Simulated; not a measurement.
## Geometry relaxation of CH6AlCl2N

- system: CH6AlCl2N
- method: RKS PBE0-D4/def2-SVP

The input holds or restrains some coordinates. Forces given for the steps count only the free coordinates. Figures and captions count atoms from 1; the log counts them from 0 in places.

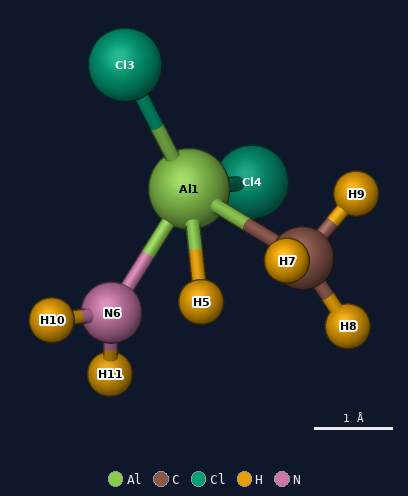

Fig. 1: The starting structure (ball-and-stick view, seen at a tilt; atoms are numbered from 1 in the order of the input). Sticks mark near contacts. Bond lengths as drawn: Al–C 2.20 Å, Al–Cl 2.04 Å, Al–H 1.72 Å, Al–N 1.91 Å, C–H 1.09 to 1.10 Å and H–N 1.01 Å.

**Summary**

```json
{"quantity": "outcome", "value": "converged under the restraints of the input"}
{"quantity": "total energy", "value": "−34245.1853 eV"}
{"quantity": "mean-field energy", "value": "−34244.9513 eV"}
{"quantity": "dispersion energy", "value": "−0.2340 eV"}
{"quantity": "SCF solution under orbital rotations", "value": "stable"}
{"quantity": "largest force (length of the vector) at the end, held atoms and coordinates included", "value": "0.986 eV/Å"}
{"quantity": "dipole moment", "value": "4.18 D"}
{"quantity": "hardware", "value": "8 threads of Arm Neoverse V1, 23 GiB of memory available, shared host"}
{"quantity": "wall time", "value": "6 s (CPU time 38 s)"}
{"quantity": "peak memory", "value": "0.28 GiB"}
```

**The input**
```yaml
crystal:
  periodic: [false, false, false]
  atoms:
    - {symbol: Al, position_ang: [-0.813500, -0.613200, -0.377000]}
    - {symbol: C, position_ang: [1.064900, -0.457700, 0.750000]}
    - {symbol: Cl, position_ang: [-0.446500, -1.677200, -2.073100]}
    - {symbol: Cl, position_ang: [-2.313300, -1.071400, 0.921200]}
    - {symbol: H, position_ang: [0.292700, 0.632700, 0.056200]}
    - {symbol: N, position_ang: [-0.628500, 1.271100, -0.643400]}
    - {symbol: H, position_ang: [2.009300, -0.332700, 0.218500]}
    - {symbol: H, position_ang: [1.150300, 0.068600, 1.701700]}
    - {symbol: H, position_ang: [1.040400, -1.518400, 1.027000]}
    - {symbol: H, position_ang: [-0.255000, 1.710600, -1.476200]}
    - {symbol: H, position_ang: [-1.100900, 1.987500, -0.104900]}
basis:
  gaussian: {orbitals: def2-SVP}
hamiltonian: {xc: pbe0, dispersion: d4}
relax: {f_tol: 0.04, max_steps: 150, escape_saddle: false, constraints: [{distance: [0, 5]}, {distance: [1, 4]}, {distance: [0, 1]}, {distance: [4, 5]}]}
```

Run as:
```bash
dft run in.yaml --threads 8 --pin off --events-out ev --progress --plain --max-ram 19148MiB
```

**Output**
```
Functional definition: PBE0
  name "PBE0"
  cite "Adamo & Barone, J. Chem. Phys. 110, 6158 (1999) doi:10.1063/1.478522"
  cite "Perdew, Burke & Ernzerhof, Phys. Rev. Lett. 77, 3865 (1996) doi:10.1103/PhysRevLett.77.3865"
  parent pbe
  parameter a = 0.25
  parameter kappa = 0.804
  parameter beta = 0.06672455060314922
  exchange = (1 - a)*pbe_x(kappa = kappa, mu = beta*pi^2/3) + a*exact_x
  correlation = pbe_c(beta = beta)
1162 factors; integrals over basis functions are off by at most 3.3e-4 eV
mean field evaluation 1: about -34237.6738 eV, gradient 5.7e1 eV
mean field evaluation 2: about -34234.8196 eV, gradient 6.5e1 eV
mean field evaluation 4: about -34244.7245 eV, gradient 2.5e0 eV
mean field evaluation 8: about -34244.7521 eV, gradient 1.1e-1 eV
mean field evaluation 16: about -34244.7521 eV, gradient 3.5e-5 eV
mean field -34244.75214159 eV, -1258.4714292768 hartree, gradient 3.5e-5 eV, S^2 0.000000; 0 other end points of the search recorded, 0 dependent functions left out
the calculation of the forces begins
reference -34244.75217030 eV, -1258.4714303316 hartree; 33, 33 occupied and 79, 79 virtual orbitals, 1162 factors
relax step   1: F+E_penalty+E_count = -34244.99106336 eV  Δ(F+E_penalty+E_count) = +0.000e0 eV  max|allowed force component| = 1.194e0 eV/Å  Δτ_max = 0.0000 Å  (26 SCF iters, accepted)
  distance Al 0 - N 5 held at 1.912010 Å   reaction = +4.9007e-1 eV/Å
  distance C 1 - H 4 held at 1.505531 Å   reaction = -6.9314e-2 eV/Å
  distance Al 0 - C 1 held at 2.196064 Å   reaction = +1.0017e0 eV/Å
  distance H 4 - N 5 held at 1.321213 Å   reaction = +5.2402e-1 eV/Å
these checks for a lower state are left out or cut short: starts, cluster_reference, orbital_swaps, neighbouring_geometries, increment
1162 factors; integrals over basis functions are off by at most 3.5e-4 eV
mean field -34244.94029921 eV, -1258.4783439416 hartree, gradient 1.5e-5 eV, S^2 0.000000; 0 other end points of the search recorded, 0 dependent functions left out
the calculation of the forces begins
reference -34244.94032800 eV, -1258.4783449999 hartree; 33, 33 occupied and 79, 79 virtual orbitals, 1162 factors
relax step   2: F+E_penalty+E_count = -34245.17414180 eV  Δ(F+E_penalty+E_count) = -1.831e-1 eV  max|allowed force component| = 1.450e-1 eV/Å  Δτ_max = 0.1038 Å  (28 SCF iters, accepted)
  distance Al 0 - N 5 held at 1.912010 Å   reaction = -7.2098e-2 eV/Å
  distance C 1 - H 4 held at 1.505531 Å   reaction = -8.1760e-2 eV/Å
  distance Al 0 - C 1 held at 2.196064 Å   reaction = +7.2964e-1 eV/Å
  distance H 4 - N 5 held at 1.321213 Å   reaction = +7.7000e-1 eV/Å
these checks for a lower state are left out or cut short: starts, cluster_reference, orbital_swaps, neighbouring_geometries, increment
1162 factors; integrals over basis functions are off by at most 3.5e-4 eV
mean field -34244.94998158 eV, -1258.4786997624 hartree, gradient 7.1e-6 eV, S^2 0.000000; 0 other end points of the search recorded, 0 dependent functions left out
the calculation of the forces begins
reference -34244.95001037 eV, -1258.4787008204 hartree; 33, 33 occupied and 79, 79 virtual orbitals, 1162 factors
relax step   3: F+E_penalty+E_count = -34245.18393902 eV  Δ(F+E_penalty+E_count) = -9.797e-3 eV  max|allowed force component| = 8.225e-2 eV/Å  Δτ_max = 0.0330 Å  (30 SCF iters, accepted)
  distance Al 0 - N 5 held at 1.912010 Å   reaction = -2.4132e-2 eV/Å
  distance C 1 - H 4 held at 1.505531 Å   reaction = -1.3332e-1 eV/Å
  distance Al 0 - C 1 held at 2.196064 Å   reaction = +7.8029e-1 eV/Å
  distance H 4 - N 5 held at 1.321213 Å   reaction = +8.1489e-1 eV/Å
these checks for a lower state are left out or cut short: starts, cluster_reference, orbital_swaps, neighbouring_geometries, increment
1162 factors; integrals over basis functions are off by at most 3.5e-4 eV
mean field evaluation 32: about -34244.9395 eV, gradient 2.0e-3 eV
mean field -34244.95129620 eV, -1258.4787480735 hartree, gradient 7.0e-6 eV, S^2 0.000000; 0 other end points of the search recorded, 0 dependent functions left out
the calculation of the forces begins
reference -34244.95132499 eV, -1258.4787491316 hartree; 33, 33 occupied and 79, 79 virtual orbitals, 1162 factors
relax step   4: F+E_penalty+E_count = -34245.18526597 eV  Δ(F+E_penalty+E_count) = -1.327e-3 eV  max|allowed force component| = 3.167e-2 eV/Å  Δτ_max = 0.0140 Å  (30 SCF iters, accepted)
```

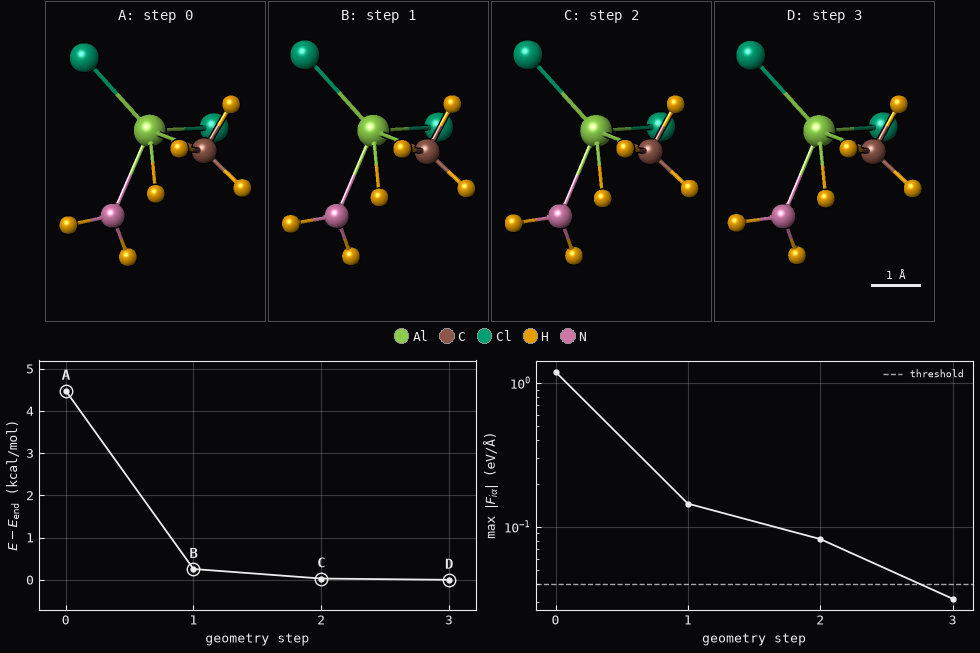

Fig. 2: Frames of the restrained relaxation (ball-and-stick view, seen at a tilt) above the curves, on which the letters mark them (the first geometry is step 0 here and step 1 in the log).

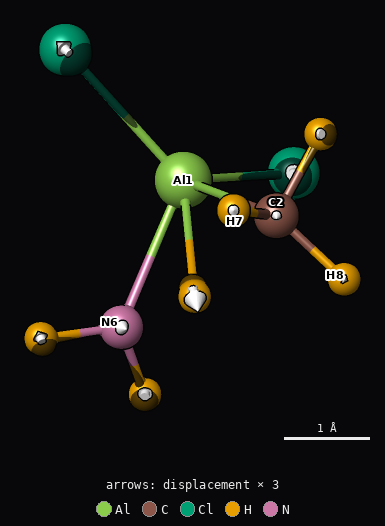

Fig. 3: Start (faint) and end (solid) with the displacements as white arrows, magnified 3 times (ball-and-stick view, seen at a tilt). The two geometries are laid on each other by the best rigid fit. The atom that moves furthest after the best rigid fit is H5 (0.14 Å). Largest moves by element: H 0.14 Å, Cl 0.09 Å, N 0.06 Å, C 0.03 Å, Al 0.03 Å. Distances before and after: Al1–H5 1.722 → 1.841 Å, Al1–Cl3 2.036 → 2.109 Å, C2–H9 1.097 → 1.108 Å, C2–H7 1.091 → 1.101 Å. Among the angles that change: Al1–C2–H9 92.4° → 88.6°, Al1–N6–H10 125.3° → 121.6°, Cl3–Al1–Cl4 123.1° → 120.0°. The energy falls by 4.48 kcal/mol in 3 geometry steps. The largest force component goes from 1.2 to 0.032 eV/Å. (Atoms are counted from 1 in the order of the input.)

```
  distance Al 0 - N 5 held at 1.912010 Å   reaction = +2.8667e-2 eV/Å
  distance C 1 - H 4 held at 1.505531 Å   reaction = -1.5021e-1 eV/Å
  distance Al 0 - C 1 held at 2.196064 Å   reaction = +7.6911e-1 eV/Å
  distance H 4 - N 5 held at 1.321213 Å   reaction = +8.3851e-1 eV/Å
1162 factors; integrals over basis functions are off by at most 3.5e-4 eV
mean field -34244.95129620 eV, -1258.4787480735 hartree, gradient 7.0e-6 eV, S^2 0.000000; 1 other end points of the search recorded, 0 dependent functions left out
the calculation of the forces begins
reference -34244.95132499 eV, -1258.4787491316 hartree; 33, 33 occupied and 79, 79 virtual orbitals, 1162 factors
Total energy: -34245.18529476 eV, -1258.4873473623 hartree
Atom 0 at    -0.791231    -0.606648    -0.365796 Å, force     0.663081     0.109179     0.372313 eV/Å
Atom 1 at     1.089626    -0.438070     0.755211 Å, force    -0.597379    -0.172426    -0.325251 eV/Å
Atom 2 at    -0.493510    -1.712435    -2.137304 Å, force    -0.000463     0.000806    -0.000544 eV/Å
Atom 3 at    -2.389181    -1.090669     0.923832 Å, force     0.004327     0.003435     0.001323 eV/Å
Atom 4 at     0.392344     0.724180     0.099776 Å, force    -0.692090     0.459963    -0.530600 eV/Å
Atom 5 at    -0.574343     1.277112    -0.611131 Å, force     0.605063    -0.353591     0.460914 eV/Å
Atom 6 at     2.045703    -0.332468     0.218872 Å, force    -0.007254     0.007742    -0.000076 eV/Å
Atom 7 at     1.150927     0.072726     1.729438 Å, force     0.006933     0.003051     0.000962 eV/Å
Atom 8 at     1.006444    -1.514608     1.003067 Å, force    -0.002144     0.004502     0.000553 eV/Å
Atom 9 at    -0.285038     1.669732    -1.506120 Å, force     0.007864    -0.030991     0.016521 eV/Å
Atom 10 at    -1.151839     1.951048    -0.109845 Å, force     0.012060    -0.031669     0.003886 eV/Å
Dipole moment:     0.332527     0.802313     0.048180 e Å
```

**Trajectory as extended XYZ (Å, eV, eV/Å), 4 frames, from step=1 to step=4**
```
11
Properties=species:S:1:pos:R:3:forces:R:3 step=1 energy=-34244.99106
Al   -0.8135   -0.6132   -0.3770    0.9561   0.7283   0.4613
C     1.0649   -0.4577    0.7500   -0.7396   0.0579  -0.5168
Cl   -0.4465   -1.6772   -2.0731    0.1925  -0.7613  -1.1945
Cl   -2.3133   -1.0714    0.9212   -1.0854  -0.3424   0.8587
H     0.2927    0.6327    0.0562    0.2065   1.0325  -0.0648
N    -0.6285    1.2711   -0.6434    0.6114  -0.5669   0.4930
H     2.0093   -0.3327    0.2185    0.2692   0.0932  -0.3069
H     1.1503    0.0686    1.7017   -0.1132   0.2649   0.3171
H     1.0404   -1.5184    1.0270   -0.1933  -0.3450  -0.0113
H    -0.2550    1.7106   -1.4762    0.1193  -0.1354  -0.2946
H    -1.1009    1.9875   -0.1049   -0.2237  -0.0257   0.2587
11
Properties=species:S:1:pos:R:3:forces:R:3 step=2 energy=-34245.17414
Al   -0.7970   -0.6126   -0.3655    0.5201   0.0322   0.2968
C     1.0846   -0.4378    0.7533   -0.6931  -0.1828  -0.3870
Cl   -0.4611   -1.7215   -2.1362   -0.0516   0.0531   0.1095
Cl   -2.3821   -1.0939    0.9513    0.0883   0.0135  -0.1003
H     0.3631    0.7028    0.0863   -0.4609   0.5382  -0.4100
N    -0.5956    1.2712   -0.6234    0.6354  -0.2142   0.4560
H     2.0379   -0.3265    0.2172    0.0310  -0.0171  -0.0591
H     1.1519    0.0737    1.7243   -0.0351   0.0102   0.0679
H     0.9927   -1.5166    0.9919    0.0409   0.0397   0.0207
H    -0.2687    1.6898   -1.4936   -0.0125  -0.1446  -0.0301
H    -1.1257    1.9714   -0.1056   -0.0623  -0.1283   0.0356
11
Properties=species:S:1:pos:R:3:forces:R:3 step=3 energy=-34245.18394
Al   -0.7930   -0.6088   -0.3670    0.6418   0.1022   0.3728
C     1.0867   -0.4367    0.7554   -0.6245  -0.1810  -0.3651
Cl   -0.4825   -1.7208   -2.1351   -0.0159   0.0263   0.0342
Cl   -2.3841   -1.0966    0.9326    0.0229   0.0101  -0.0307
H     0.3880    0.7222    0.0956   -0.6751   0.4416  -0.4965
N    -0.5796    1.2752   -0.6140    0.6200  -0.2534   0.4351
H     2.0398   -0.3310    0.2147    0.0125  -0.0079   0.0067
H     1.1507    0.0733    1.7293    0.0019  -0.0026   0.0114
H     0.9958   -1.5146    0.9974    0.0261   0.0258   0.0110
H    -0.2798    1.6786   -1.5013   -0.0048  -0.0789   0.0108
H    -1.1419    1.9591   -0.1078   -0.0049  -0.0822   0.0103
11
Properties=species:S:1:pos:R:3:forces:R:3 step=4 energy=-34245.18527
Al   -0.7912   -0.6066   -0.3658    0.6631   0.1092   0.3723
C     1.0896   -0.4381    0.7552   -0.5974  -0.1724  -0.3253
Cl   -0.4935   -1.7124   -2.1373   -0.0005   0.0008  -0.0005
Cl   -2.3892   -1.0907    0.9238    0.0043   0.0034   0.0013
H     0.3923    0.7242    0.0998   -0.6921   0.4600  -0.5306
N    -0.5743    1.2771   -0.6111    0.6051  -0.3536   0.4609
H     2.0457   -0.3325    0.2189   -0.0073   0.0077  -0.0001
H     1.1509    0.0727    1.7294    0.0069   0.0031   0.0010
H     1.0064   -1.5146    1.0031   -0.0021   0.0045   0.0006
H    -0.2850    1.6697   -1.5061    0.0079  -0.0310   0.0165
H    -1.1518    1.9510   -0.1098    0.0121  -0.0317   0.0039
```

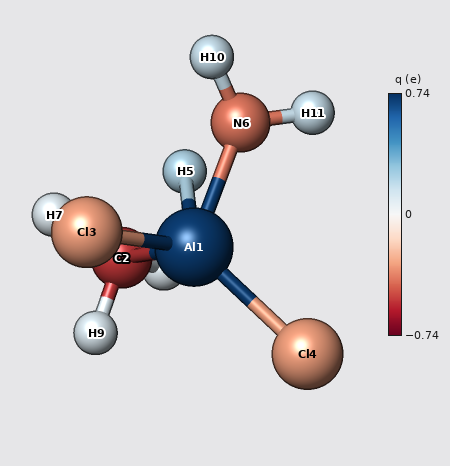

Fig. 4: Mulliken charges, as the colour of each atom (ball-and-stick view, seen at a tilt; atoms are numbered from 1 in the order of the input). By element: Al +0.70, C −0.52, Cl −0.31, H +0.08 to +0.23 and N −0.39 e.
